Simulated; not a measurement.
# The substitutional impurity La_Li in LiF (Fm-3m) at charge +1, part 2 of 2

Wanted: the geometry of La_Li at charge +1 in LiF (Fm-3m), and the states that it brings. We take a cell of 54 host atoms with 1 Li taken out and 1 La put in.

Plane-wave PAW DFT, PBEsol; relaxation and single points of a defect supercell at fixed charge in a uniform background.

So far: Set-up; Geometry, PBEsol.

## (2) Geometry, PBEsol (continued)

Level of this step: plane-wave PAW DFT, PBEsol; relaxation of all atoms of a defect supercell at fixed charge in a uniform background; PAW set soft_1.

Relaxation path:

```
step  energy less that of the first step (eV)  largest force component (eV/Å)
   1                                   0.0000                          7.3794
   2                                  -4.9739                          1.8782
   3                                  -6.0377                          0.3345
   4                                  -5.9928                          0.4141
   5                                  -6.2529                          0.0704
   6                                  -6.2626                          0.0527
   7                                  -6.2662                          0.0207
   8                                  -6.2673                          0.0196
```

Relaxation step 4 was tried and not accepted.

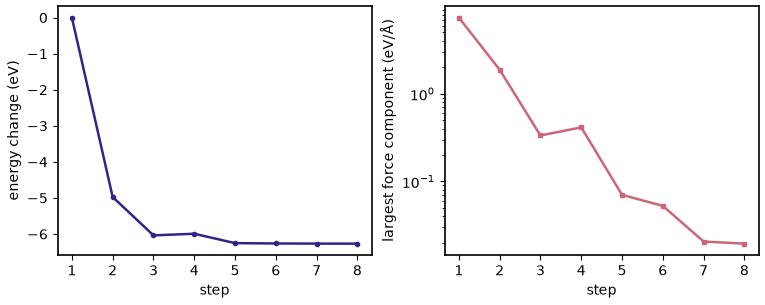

Energy and largest force along the relaxation.

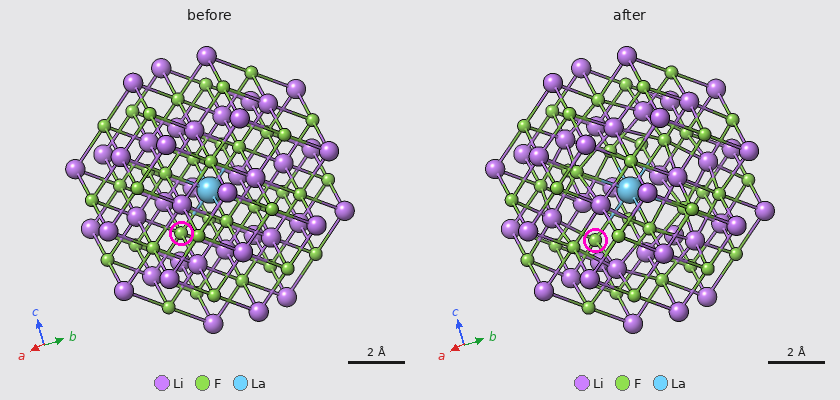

Before and after: the atoms that start within 5 Å of the centre. F44, which moves most, is ringed if it is among them.

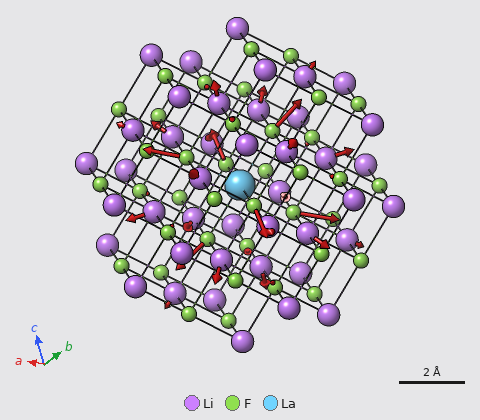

Displacements in the relaxation from the typed sites near the centre, exaggerated, the mean shift taken out; the longest in the cell stands for 0.33 Å.

The atoms that moved most (Å, from the sites as typed, ahead of the random displacement, the mean shift of all atoms taken out):

```
atom      dx      dy      dz  length
 F44  -0.276   0.134   0.132   0.334
 F32   0.127  -0.280   0.126   0.332
 F28   0.123   0.129  -0.276   0.328
 F34   0.275  -0.108  -0.112   0.316
 F50  -0.110  -0.105   0.276   0.315
 F46  -0.107   0.272  -0.105   0.311
Li37   0.002  -0.120   0.120   0.170
Li21   0.119  -0.119   0.000   0.169
```

The largest force component ends at 0.0196 eV/Å, within the tolerance of 0.02 eV/Å. The energy fell by 6.27 eV, counted from the randomly displaced start.

Neighbours of La51 at the end:

```
atom  distance (Å)
 F32         2.280
 F44         2.282
 F28         2.283
 F50         2.288
 F34         2.289
 F46         2.290
Li49         2.979
Li33         2.980
Li45         2.980
Li39         2.996
Li15         2.998
Li53         2.998
Li37         2.998
Li21         2.999
Li13         3.000
Li35         3.002
```

## (3) Levels and charges at this geometry

The relaxed structure is kept and the sampling changed to a 2×2×2 shifted mesh. This run also reports how far each state near the gap is spread, and the spin density at the nuclei.

The sampling is now a 2×2×2 shifted mesh.

Input file qp1_M1.point/input.yaml:

```yaml
crystal:
  checkpoint: "../qp1_M1.relax.run"
  host: checkpoint
total_charge: 1
basis:
  ecutwfc: 420
  xc_grid: 2
hamiltonian:
  xc: pbesol
  pseudopotentials: { kind: paw, paw: { folder: soft_1 }, xc_functional: pbe }
kpoints:
  mp_grid: { grid: [2, 2, 2], shift: [0.5, 0.5, 0.5] }
magnetization:
  spin_polarized: true
  initial_magnetization: 1
  spin_locking: { lock_magnetization: hard }
scf:
  occupations: { method: fermi_dirac, width: 0.01 }
  max_iter: 80
output:
  forces: true
  eigenvalues: true
  charged_corrections:
    epsilon: 2.09
    static_epsilon: 9.46
    defect_position: [0.666667, 0.666667, 0.333333]
  eigenstates: { localisation: true }
  populations: true
  efg: {}
checkpoint:
  read: "../qp1_M1.relax.run"
  write: "../qp1_M1.point.run"
  compress: false
  write_wavefunctions: false
  write_every: 100000
```

Command:

```bash
> dft run input.yaml --threads 4 --pin off --max-ram 7536MiB --backend cpu --events-out ev --progress --plain --runs-dir out
```

Numbers of over 12 decimals in the logs are rounded to 6 here.

What it wrote:

```text
[...]
crystal.checkpoint: the structure is that of <dir>, a `relax` run, at its step 8: its result, under pbesol at a charge of 1 e; 54 atoms read, 0 with a starting moment; crystal.structure_sha256 for this input is
La: projections on atomic orbitals take those of the free atom [Kr 4d10] 4f0 5s2 5p6 5d1 6s2, of charge +0.00 (hamiltonian.pseudopotentials.projection_atoms); the dataset's partial waves leave at most 1.9e-5 of an orbital's norm unspanned inside its sphere
La: output.efg is read without spin–orbit coupling, which moves field gradients at and beside such atoms by some per cent and up to a factor of two; PAW files take it under magnetization.noncollinear and magnetization.spin_orbit
[...]
Crystal: 54 atoms, lattice volume = 434.138 Å³
Basis set: ecut = 420 eV, 8441 PW (Γ), exchange–correlation on 120×120×120 points (8 copies of the dense FFT grid, shifted against one another)
Bands: 193, of which v1, the nominal top of the filled ones, is band 139 counted from 1 (138 counted from 0)
Symmetry: 1 space group operations
[...]
k-points: 4 of 8 (time reversal used)
[...]
Stability of the state it starts from, as read at its close in the collinear treatment: not read negative (Ritz values of 1 − χ₀K, real part plus size of imaginary part, from 1.1 to 1.7, by its mixing steps under no symmetry); [...]
Starting moments: Σ|m| = 1 μB on 54 of 54 sites; this step starts from the density that it was given
[...]
iter 1 solved again at ethr=6.73e-7 eV; its pass at ethr=3.10e-3 eV (dr2=1.86e-3 eV) is discarded
[...]
SCF iter   7: F=-33137.618610 eV  HF=-33137.618610 eV  |F-HF|=6.18e-10  |Δ(HF+E_count)|=   2.58e-9  Δρ=4.24e-7 (↑4.24e-7 ↓4.17e-7)  dr2=3.76e-9  dr2_m=6.28e-11  M=1.000 μB ∫|m|=1.033 μB  ethr=1.30e-11  ⟨swp⟩=3.0  Hψ=2889  notcnv=0
SCF 1 converged in 7 iterations: F = -33137.618610 eV  dr2 = 3.76e-9
[...]
SCF converged after 7 iterations
[...]
Magnetization: 1.0000 μB (139.0000 up, 138.0000 down)
Absolute magnetization: 1.0349 μB (∫|ρ↑−ρ↓|, with the PAW one-centre terms)
[...]
Per-site moments (μB) at R_I (Å): [(-6.831146426448117e-7, 0.747756), (0.000187054, 0.780900), (0.00029854, 0.818663), [... 51 left out ...]
Free energy (F): -33137.618610 eV
[...]
Internal energy: -33137.618610 eV  (E = F + TS)
E sigma→0 (E₀):  -33137.618610 eV
Fermi energy:    9.532166 (↑ 9.532166, ↓ 5.947817) eV
[...]
--- Forces (eV/Å), atoms counted from 1 ---
  atom   1  Li     0.00085457    -0.00136908    -0.00637611
  atom   2  F      0.00185016    -0.00149209     0.00046963
  [... 12 atoms left out ...]
  atom  15  Li     0.00293631    -0.01035341    -0.00832471
  [... 12 atoms left out ...]
  atom  28  F     -0.01551144    -0.01968667    -0.02599526
  [... 3 atoms left out ...]
  atom  32  F     -0.01700777    -0.02972987    -0.01565078
  [... 1 atom left out ...]
  atom  34  F      0.02452696     0.00990811     0.01044439
  [... 9 atoms left out ...]
  atom  44  F     -0.02901392    -0.02339812    -0.02310305
  atom  45  Li     0.00726926    -0.00098202     0.01030820
  atom  46  F      0.00887845     0.02487577     0.00662625
  [... 2 atoms left out ...]
  atom  49  Li     0.00883217     0.01345594    -0.00273799
  atom  50  F      0.01034756     0.00806258     0.02787244
  atom  51  La     0.01472045     0.01886313     0.00917634
  [... 3 atoms left out ...]
  max |Σ_I F_I| component: 3.96e-6 eV/Å
--- PAW observables at the nuclei: V_zz in 10²¹ V/m², potentials from the cell's mean, atoms counted from 1 ---
  [... 28 lines on atoms farther from the defect left out ...]
  atom  15  Li V_zz =    +0.109689   η = 0.1675   by run symmetry: allowed
            electrostatic potential = -167.713117 V   contact ρ = 93.006135 e/Å³   contact ρ_s (e/Å³): all electrons +0.048229, valence +0.047846
  [... 24 lines on atoms farther from the defect left out ...]
  atom  28  F  V_zz =    -1.604171   η = 0.8204   by run symmetry: allowed
[...]
atom  32  F  V_zz =    -1.610925   η = 0.8293   by run symmetry: allowed
[...]
atom  34  F  V_zz =    -1.563861   η = 0.8185   by run symmetry: allowed
[...]
atom  44  F  V_zz =    -1.617001   η = 0.8231   by run symmetry: allowed
[...]
atom  45  Li V_zz =    +0.106137   η = 0.2530   by run symmetry: allowed
[...]
atom  46  F  V_zz =    -1.547217   η = 0.8189   by run symmetry: allowed
[...]
atom  49  Li V_zz =    +0.106322   η = 0.2578   by run symmetry: allowed
[...]
atom  50  F  V_zz =    -1.559155   η = 0.8313   by run symmetry: allowed
[...]
atom  51  La V_zz =    +2.871081   η = 0.0964   by run symmetry: allowed
[...]
--- Charged-cell corrections in eV (Makov–Payne, q = +1.000 e, ε = 2.090 of the electrons, 9.460 with the ions) ---
[...]
E_corr1          = +1.314032  (monopole, q²α_M/2εL)
  F Makov-Payne    = n/a  (the rows are of the electrons' constant alone; dft place-levels tells what screens the charge)
[...]
--- Band table (eV; the first three rows and the last of 8) ---
[...]
[... further k-points left out ...]
--- Löwdin populations: 54 sites ---
  site symbol       q [e]    m [muB]
     0     Li      2.2167     0.0001
     1      F      7.7189     0.0002
  [... 12 atoms left out ...]
    14     Li      2.2122     0.0083
  [... 12 atoms left out ...]
    27      F      7.5334     0.0110
  [... 3 atoms left out ...]
    31      F      7.5322     0.0110
  [... 1 atom left out ...]
    33      F      7.5361     0.0110
  [... 9 atoms left out ...]
    43      F      7.5332     0.0111
    44     Li      2.2137     0.0117
    45      F      7.5367     0.0108
  [... 2 atoms left out ...]
    48     Li      2.2137     0.0119
    49      F      7.5356     0.0109
    50     La     10.6824     0.7996
  [... 3 atoms left out ...]
  spilling = 0.005536 (of n_electrons = 277.000000)
```

It took 66 s on 4 threads of Arm Neoverse V1, shared host; peak memory 2.1 GiB.

Reading the cycles: dr2 is the Hartree energy of the density residual (eV), the measure of convergence; HF is the Harris–Foulkes estimate of the energy, which meets the free energy F at convergence.

Under PBEsol at a 2×2×2 shifted mesh the largest force component on this structure is 0.03 eV/Å.

States next to the filling edge at the first k-point, on the run's own zero (eigenstates.tsv). The participation number counts the atoms that a state is spread over, of 54; bands count from 0.

```
spin  band  energy (eV)  occupation  participation  largest share on  share
down   132        1.802        1.00           24.7               F14   0.06
down   133        1.807        1.00           21.1               F12   0.09
down   134        1.827        1.00           22.5               F26   0.08
down   135        1.829        1.00           22.0                F8   0.09
down   136        1.975        1.00           17.0               F24   0.12
down   137        1.978        1.00           16.9                F2   0.11
down   138        9.883        0.00            1.2              La51   0.91
down   139        9.948        0.00            1.2              La51   0.92
down   140       10.036        0.00            1.2              La51   0.92
down   141       10.036        0.00            1.2              La51   0.92
down   142       10.213        0.00            1.2              La51   0.91
  up   133        1.805        1.00           21.2               F12   0.09
  up   134        1.820        1.00           23.2               F26   0.08
  up   135        1.822        1.00           22.7                F8   0.08
  up   136        1.967        1.00           17.3               F24   0.12
  up   137        1.970        1.00           17.2                F2   0.11
  up   138        9.327        1.00            6.1              La51   0.37
  up   139        9.707        0.00            1.2              La51   0.90
  up   140        9.861        0.00            1.2              La51   0.92
  up   141        9.895        0.00            1.2              La51   0.91
  up   142        9.896        0.00            1.2              La51   0.91
  up   143       10.127        0.00            1.4              La51   0.86
```

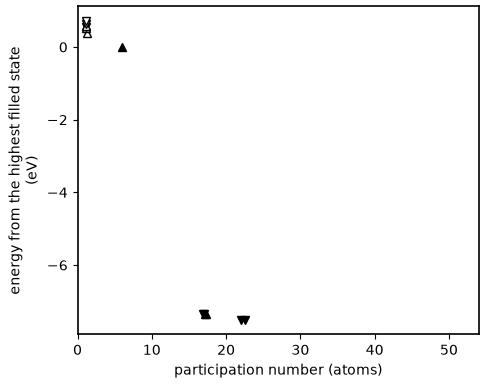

States next to the filling edge at the first k-point: energy against spread. Filled marks are occupied, open marks empty; triangles up and down are the spins.

Under PBEsol at the first k-point of a 2×2×2 shifted mesh, the highest filled state is spin up, spread over 6 of 54 atoms, and the lowest empty one, 0.38 eV above it, is spin up, spread over 1 of 54 atoms.

Valence electrons by atom (Löwdin), nearest atoms first, with the excess over far atoms of the same element, which can also hold differences between inequivalent host sites (the log counts sites from 0):

```
atom  distance from the centre (Å)  electrons  excess
La51                          0.01     10.682       -
 F44                          2.28      7.533  -0.185
 F46                          2.28      7.537  -0.182
 F50                          2.28      7.536  -0.183
 F28                          2.29      7.533  -0.185
 F32                          2.29      7.532  -0.186
 F34                          2.29      7.536  -0.182
Li45                          2.98      2.214  -0.003
```

The largest moments in the atoms' spheres: La51 0.14, F26 0.01, F44 0.01, F32 0.01, F28 0.01, F34 0.01 μB.

Isotropic hyperfine couplings from the contact spin densities (Fermi contact term with core polarisation, no dipolar part), the largest:

```
atom  isotope  distance from the centre (Å)  contact spin density (e/Å³)  A (MHz)
La51    139La                          0.01                         4.87    458.9
 F26      19F                          3.55                        0.605    377.2
 F52      19F                          3.52                        0.469    292.6
 F34      19F                          2.29                        0.125     77.7
 F44      19F                          2.28                        0.123     76.8
 F50      19F                          2.28                        0.123     76.6
 F46      19F                          2.28                        0.122     76.3
 F32      19F                          2.29                        0.122     75.8
 F28      19F                          2.29                        0.121     75.7
Li49      7Li                          2.98                       0.0672     17.3
```

From the caveats of place-levels on the PBEsol run of this state at a 2×2×2 shifted mesh, each cut to its opening words:

- charge +1 (1 μB): its alignment with the host at atomic sites is doubtful: the cell is too small to show whether the defect's potential has decayed: take a larger one

## (4) Outcome

```
charge                                                                 : +1
total moment                                                           : 1.00 μB, locked in the input
energy gained in the first finished relaxation of this state as set up : 6.27 eV, from the randomly displaced start
largest displacement from the ideal sites                              : 0.33 Å
neighbours of La51                                                     : F 2.28, F 2.28, F 2.28, F 2.29, F 2.29, F 2.29 Å
correction by place-levels, image charge and alignment (PBEsol)        : 1.21 eV
move of La51 off its site                                              : 0.01 Å
highest filled state at the first k-point                              : spin up, spread over 6 of 54 atoms
lowest empty state at the first k-point                                : 0.38 eV above it, spin up, spread over 1 of 54 atoms
largest contact hyperfine coupling                                     : 459 MHz (139La, La51)
```

What this shows: At charge +1 the cell relaxes by 6.27 eV from its start (a figure that depends in part on that start) in its first finished relaxation; after the last one (PBEsol) atoms stand up to 0.33 Å from the ideal sites; at the first k-point the highest filled state is spread over 6 of 54 atoms and the lowest empty one lies 0.38 eV above it. place-levels (PBEsol) holds charge +1 at 1 μB, and puts (+2/+1) at 6.85 eV and (+1/0) at 7.74 eV above the valence top, with a gap of 9.06 eV. The energy fell by 6.267 eV from the randomly displaced start; against the sites as typed, F44 ends farthest off, by 0.33 Å, once the mean shift is taken out. Against a neutral run at the same places, place-levels reads the difference in charge as narrow (1.12 Å where it is widest against the cell, wide from 1.20 Å); the carrier so read can be that of either run. Keep in mind: the images are only 8.5 Å apart; PBEsol makes the gap too small and tends to spread out bound carriers; spin–orbit coupling, which can matter with heavy atoms, is left out.

[Logs are printed without paths, hosts, clocks, repeated set-up lines and the standing remarks that a program may print on its own settings, such as how far it seeks lower states.]

[Hosts, paths, dates, database ids (printed as entryN), source tags and the programs' standing remarks are cut or masked in the printed files.]

[A defect's name tells the site on which it was built; relaxed atoms can leave that site.]

[For some hosts the program warned that the k-mesh of the response run may be too coarse for force constants and the static dielectric constant; such warnings are not shown here.]
